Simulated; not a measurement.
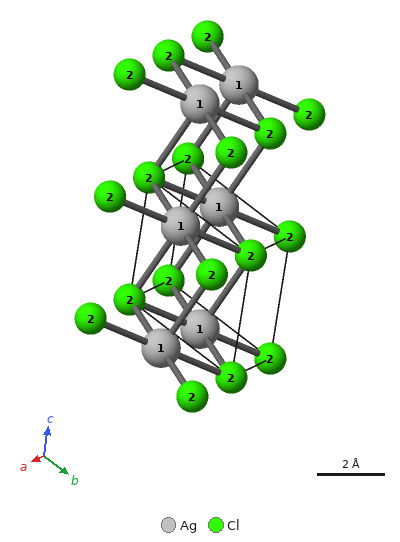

*The input geometry (ball-and-stick view of the reduced cell, repeated 2 × 1 × 2, seen slightly off an axis; atoms are numbered from 1 in the order of the input).*

# Run report: AgCl, field-gradient calculation

The run: field-gradient calculation of AgCl (I4/mmm, 2 atoms in the cell). Method and program: DFT, LDA, PAW with the program's default frozen-core files, scalar-relativistic, no spin polarisation.

The structure derives from an entry of the Crystallography Open Database. It belongs to a series of runs on one base structure; here: zz strain of +2 %, PAW files. Figures and captions count atoms from 1; the log counts them from 0 in places.

### The input
```yaml
crystal:
  lattice:
    - [0.0, 2.77315, 2.828613]
    - [2.77315, 0.0, 2.828613]
    - [2.77315, 2.77315, 0.0]
  atoms:
    - { symbol: Ag, position: [0.5, 0.5, 0.5] }
    - { symbol: Cl, position: [0.0, 0.0, 0.0] }
kpoints:
  mp_grid: { grid: [8, 8, 8] }
scf:
  occupations: { method: fermi_dirac, width: 0.02 }
hamiltonian:
  xc: lda
  pseudopotentials: { kind: paw }
output:
  forces: true
  stress: true
  eigenvalues: true
  efg: { contact_densities: true }
  write_density: true
  write_potential: true
  elf: true
  volumetric_format: npy
```

Hardware: 1 thread of Arm Neoverse V1, 24 GiB of memory available, shared host.

Command:
```bash
dft run input.yaml --threads 1 --pin off --max-ram 3072MiB --backend cpu --events-out ev --progress --plain --runs-dir out
```

### Output
```
Ag: output.efg is read without spin–orbit coupling, which moves field gradients at and beside such atoms by some per cent and up to a factor of two; PAW files take it under magnetization.noncollinear and magnetization.spin_orbit
Engine: dft, aarch64-unknown-linux-gnu
Pseudopotentials: kind: paw
Pseudopotential: Ag, paw, valence charge 19, recommended cutoff 420 eV (normal), Ag.paw
Pseudopotential: Cl, paw, valence charge 7, recommended cutoff 420 eV (normal), Cl.paw
Functional definition: SPW92
  exchange = slater_x
  correlation = pw_c
Crystal: 2 atoms, lattice volume = 43.506 Å³
Basis set: ecut = 420 eV, 869 PW (Γ)
Bands: 17, of which v1, the nominal top of the filled ones, is band 13 counted from 1 (12 counted from 0)
Symmetry: 16 space group operations
Space group: I4/mmm (ITA 139), of the structure as read, at distance tolerance 3.5e-5 Å
k-points: 59 of 512
Non-local potential: Ag, projectors of the file, l = 0: 3, l = 1: 2, l = 2: 2, l = 3: 1
Non-local potential: Cl, projectors of the file, l = 0: 2, l = 1: 2, l = 2: 2
PAW form: soft (Blöchl's): semilocal exchange-correlation on the pseudo side does not see the compensation charge
PAW frozen core: Ag, regenerated for the run's functional, and the local potential with it (the file was generated under x = pbe(κ = 0.804, μ = 0.2195149727645171), c = pbe(β = 0.06672455060314922))
PAW frozen core: Cl, regenerated for the run's functional, and the local potential with it (the file was generated under x = pbe(κ = 0.804, μ = 0.2195149727645171), c = pbe(β = 0.06672455060314922))
PAW one-centre angular grid: Ag, 590 points (default); XC on 64 Gauss nodes
PAW one-centre angular grid: Cl, 110 points (default); XC on 64 Gauss nodes
Initial density: superposition of atomic densities (neutral atoms: chi_scale 0, normalization atom), corrected by the library's trained network
Initial wavefunctions: pseudopotential atomic-orbital guess
Functional: x = slater, c = lda
SCF iter   1: F=—  HF=-8502.829971 eV  |F-HF|=—  |Δ(HF+E_count)|=         —  Δρ=1.13e-2  dr2=5.23e-2  ethr=1.77e-3  ⟨swp⟩=5.3  Hψ=4822  notcnv=0
preconditioner: auto → none  [insulator: Δε(μ)=0.414 eV  Ē_g=10.548 eV  σ=0.020 eV  W_gap=1.00  n_scr=14 (ndim 8)  ℏωp=23.9 eV  f_vac=0.034  D(μ)=0.00/eV (n_scr^D=0)  ε∞_Penn≈6.1]
SCF iter   2: F=—  HF=-8502.814749 eV  |F-HF|=—  |Δ(HF+E_count)|=   1.52e-2  Δρ=4.52e-3  dr2=4.25e-3  ethr=2.01e-4  ⟨swp⟩=2.2  Hψ=2192  notcnv=0
SCF iter   3: F=—  HF=-8502.813397 eV  |F-HF|=—  |Δ(HF+E_count)|=   1.35e-3  Δρ=1.88e-3  dr2=7.74e-4  ethr=1.64e-5  ⟨swp⟩=2.1  Hψ=1933  notcnv=0
SCF iter   4: F=—  HF=-8502.813194 eV  |F-HF|=—  |Δ(HF+E_count)|=   2.03e-4  Δρ=7.31e-4  dr2=1.90e-4  ethr=2.98e-6  ⟨swp⟩=2.0  Hψ=1429  notcnv=0
SCF iter   5: F=—  HF=-8502.813131 eV  |F-HF|=—  |Δ(HF+E_count)|=   6.26e-5  Δρ=8.26e-5  dr2=2.29e-6  ethr=7.32e-7  ⟨swp⟩=2.5  Hψ=1359  notcnv=0
SCF iter   6: F=—  HF=-8502.813136 eV  |F-HF|=—  |Δ(HF+E_count)|=   4.41e-6  Δρ=7.94e-6  dr2=1.50e-8  ethr=3.85e-10  ⟨swp⟩=6.4  Hψ=6565  notcnv=0
SCF iter   7: F=-8502.813136 eV  HF=-8502.813136 eV  |F-HF|=1.82e-11  |Δ(HF+E_count)|=   2.11e-9  Δρ=4.70e-7  dr2=5.62e-11  ethr=5.77e-11  ⟨swp⟩=4.5  Hψ=5143  notcnv=0
SCF 1 converged in 7 iterations: F = -8502.813136 eV  dr2 = 5.62e-11
  greatest PAW one-centre occupation: 1.002 electrons in one spin orbital (limit 2), on the Ag atom at site 0 (counted from 0), in its partial waves of l = 0
```

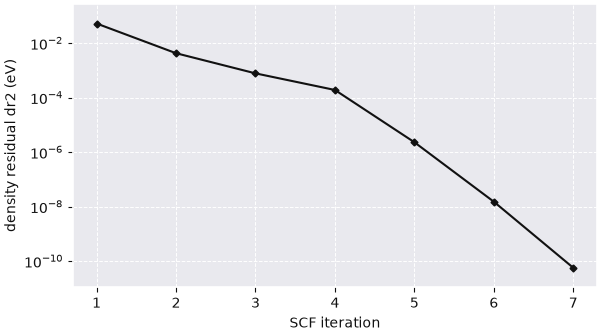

*Convergence of the self-consistent field: density residual dr2 against the SCF iteration.*

The residual falls at every step.

```
SCF converged after 7 iterations
Free energy (F): -8502.813136 eV
Harris-Foulkes:  -8502.813136 eV  (|F-HF|=1.82e-11)
Internal energy: -8502.813136 eV  (E = F + TS)
E sigma→0 (E₀):  -8502.813136 eV
Fermi energy:    7.817718 eV
--- Per-component energies (eV) ---
  E_band       = -373.502434
  E_kinetic    = 687.592329
  E_local      = -3244.646370  (includes V_loc(G=0)·N_el)
  E_nonlocal   = 120.796237
  E_hartree    = 1415.736555
  E_xc         = -286.610042
  E_vxc        = -352.160617  (∫ρ·V_xc dr)
  E_paw        = -4398.886620  (= ΣΔE_a)
  E_vpaw       = -416.557383  (= ΣTr[D̂ρ^β])
  E_aug_tail   = 0.000361  (compensation charges beyond the density's cutoff)
  E_ewald      = -2797.710885
  E_core_change = 0.915299  (= ΣΔE_core)
  E_smearing   = -0.000000  (= −TS)
  E_closure    = -0.000000  (closes the sum)
  Σ components = -8502.813136   (vs F -8502.813136, Δ=0.00e0)
--- Forces (eV/Å), atoms counted from 1 ---
  atom   1  Ag     0.00000000     0.00000000     0.00000000
  atom   2  Cl    -0.00000000     0.00000000     0.00000000
  max |Σ_I F_I| component: 9.94e-29 eV/Å
--- Stress (GPa, compression-positive) ---
       -6.248996       0.000000       0.000000
        0.000000      -6.248996       0.000000
        0.000000       0.000000      -6.255049
  P = ⅓ Tr σ = -6.2510 GPa (-62.510 kbar)
--- PAW observables at the nuclei: V_zz in 10²¹ V/m², potentials from the cell's mean, atoms counted from 1 ---
  atom   1  Ag V_zz =    +0.864687   η = 0.0000   by run symmetry: allowed
            electrostatic potential = -7475.048338 V   contact ρ = 944481.050728 e/Å³
  atom   2  Cl V_zz =    -1.025184   η = 0.0000   by run symmetry: allowed
            electrostatic potential = -1777.321058 V   contact ρ = 23908.581898 e/Å³
--- Band table (eV; the first three rows and the last of 59) ---
  k-point 0: bands = ["-82.0880", "-45.6814", "-45.6814", "-45.6805", "-7.4890", "4.9901", "5.0390", "5.0390", "5.0553", "5.0617", "5.2111", "5.2111", "5.2788", "8.0804", "17.9998", "18.0556", "18.0556"]
  k-point 1: bands = ["-82.0880", "-45.6817", "-45.6814", "-45.6806", "-7.4294", "4.3550", "4.4043", "4.4545", "5.0649", "5.0879", "5.3180", "5.9306", "5.9365", "8.8183", "16.6721", "17.6081", "17.7611"]
  k-point 2: bands = ["-82.0880", "-45.6825", "-45.6815", "-45.6809", "-7.2795", "3.3327", "3.8364", "3.8945", "5.1948", "5.2058", "5.4548", "6.6496", "6.7022", "10.1387", "15.0005", "16.2687", "16.4820"]
  k-point 58: bands = ["-82.0879", "-45.6829", "-45.6823", "-45.6823", "-7.0498", "3.2383", "4.5151", "4.5151", "4.6826", "5.2259", "5.5029", "5.5029", "5.5630", "9.5871", "15.3468", "15.6460", "18.6841"]
```

### File rho_z.tsv
```
# z_ang	rho[e/angstrom^3]
# format = dft-planar-average/11
# lattice	0.000000000	2.773150000	2.828613000
# lattice	2.773150000	0.000000000	2.828613000
# lattice	2.773150000	2.773150000	0.000000000
# sites	2
# site	47	2.773150000	2.773150000	2.828613000
# site	17	0.000000000	0.000000000	0.000000000
0.000000	3.659358e-1
0.145253	3.679174e-1
0.290506	3.691212e-1
0.435758	3.600647e-1
0.581011	3.369956e-1
0.726264	3.081473e-1
0.871517	2.931390e-1
1.016770	3.191845e-1
1.162023	4.110261e-1
1.307275	5.780039e-1
1.452528	8.063371e-1
1.597781	1.057446e0
1.743034	1.275123e0
1.888287	1.402358e0
2.033540	1.402358e0
2.178792	1.275123e0
2.324045	1.057446e0
2.469298	8.063371e-1
2.614551	5.780039e-1
2.759804	4.110261e-1
2.905057	3.191845e-1
3.050309	2.931390e-1
3.195562	3.081473e-1
3.340815	3.369956e-1
3.486068	3.600647e-1
3.631321	3.691212e-1
3.776574	3.679174e-1
```

### File v_z.tsv
```
# z_ang	v_es[eV]	v_tot[eV]
# format = dft-planar-average/11
# xc	lda
# density_cutoff_ev	1680
# datasets	Ag=:simpson_from_first_knot:soft:shift=-2132924	Cl=:simpson_from_first_knot:soft:shift=-1080662
# lattice	0.000000000	2.773150000	2.828613000
# lattice	2.773150000	0.000000000	2.828613000
# lattice	2.773150000	2.773150000	0.000000000
# sites	2
# site	47	2.773150000	2.773150000	2.828613000
# site	17	0.000000000	0.000000000	0.000000000
0.000000	4.063404e0	-6.387662e0
0.145253	4.239084e0	-6.169784e0
0.290506	4.745906e0	-5.548845e0
0.435758	5.527025e0	-4.615336e0
0.581011	6.487839e0	-3.507265e0
0.726264	7.391545e0	-2.501392e0
0.871517	7.896286e0	-1.968830e0
1.016770	7.820885e0	-2.104767e0
1.162023	7.244197e0	-2.824304e0
1.307275	6.440057e0	-3.829653e0
1.452528	5.601225e0	-4.895125e0
1.597781	4.848873e0	-5.863977e0
1.743034	4.287951e0	-6.595839e0
1.888287	3.988550e0	-6.989952e0
2.033540	3.988550e0	-6.989952e0
2.178792	4.287951e0	-6.595839e0
2.324045	4.848873e0	-5.863977e0
2.469298	5.601225e0	-4.895125e0
2.614551	6.440057e0	-3.829653e0
2.759804	7.244197e0	-2.824304e0
2.905057	7.820885e0	-2.104767e0
3.050309	7.896286e0	-1.968830e0
3.195562	7.391545e0	-2.501392e0
3.340815	6.487839e0	-3.507265e0
3.486068	5.527025e0	-4.615336e0
3.631321	4.745906e0	-5.548845e0
3.776574	4.239084e0	-6.169784e0
```

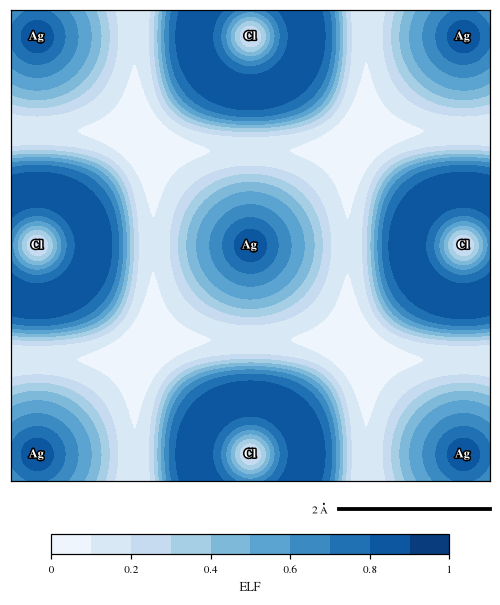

*ELF on the (11̄0) plane of the conventional cell.*

Ag–Cl (2.83 Å): the ELF peaks at about 0.85 in the valence shell of Cl, 0.7 Å from its nucleus, and drops to about 0.10 between the two atoms (ionic bonding with no shared pair). The strong features right at Ag lie inside the PAW spheres (semicore, d or f shells) and say nothing about bonding. Core electrons are frozen (PAW), so the fields are smoothed inside the atomic spheres.

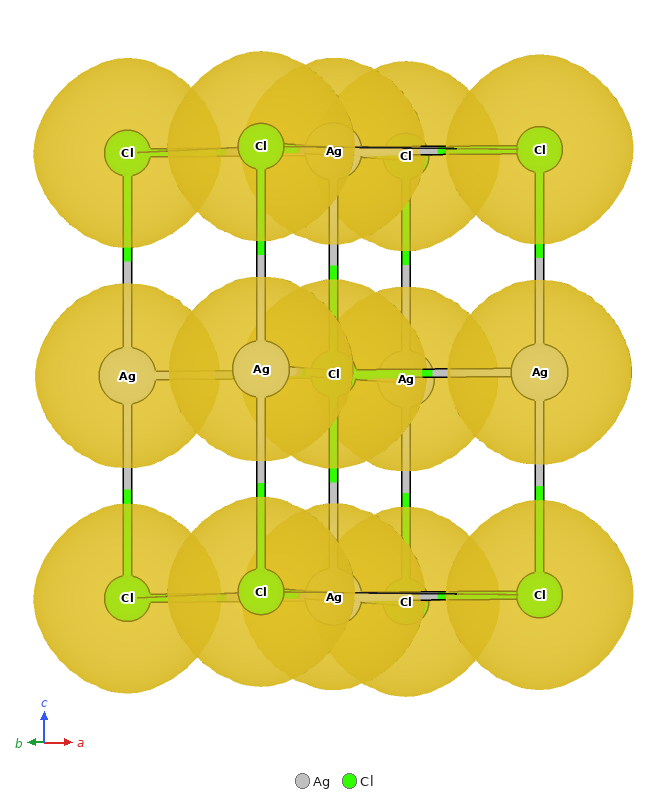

*Isosurface of the valence charge density (pseudo) at 0.3 e/Å³ (yellow), seen at an oblique angle. Sticks mark near contacts. The outline is the cell set on symmetry axes.*

At this value the density breaks into separate islands; it holds about 85 % of the electrons treated as valence (semicore included). It is pinched off along the Ag–Cl (2.77 Å) and Ag–Cl (2.83 Å) contacts. On the grid the lowest density along these lines, outside the cores, is 0.23 e/Å³ (Ag–Cl, 2.77 Å) and 0.21 e/Å³ (Ag–Cl, 2.83 Å).

### Key numbers

| quantity | value |
| --- | --- |
| outcome | converged |
| space group (tolerance 0.01 Å) | I4/mmm (139) |
| electrons treated | 26 |
| free energy | −8502.8131 eV |
| Fermi energy | 7.818 eV |
| pressure | −6.25 GPa |
| field gradient V_zz (10²¹ V/m²) | Ag 0.86, Cl −1.03 |
| largest force (length of the vector) | under 0.001 eV/Å |
| wall time | 4.4 s |
| peak memory | 0.34 GiB |

Warnings of the run: the field gradients leave out spin–orbit coupling. The cell is under a tension of 6.3 GPa at this level, so it is not at its equilibrium volume.
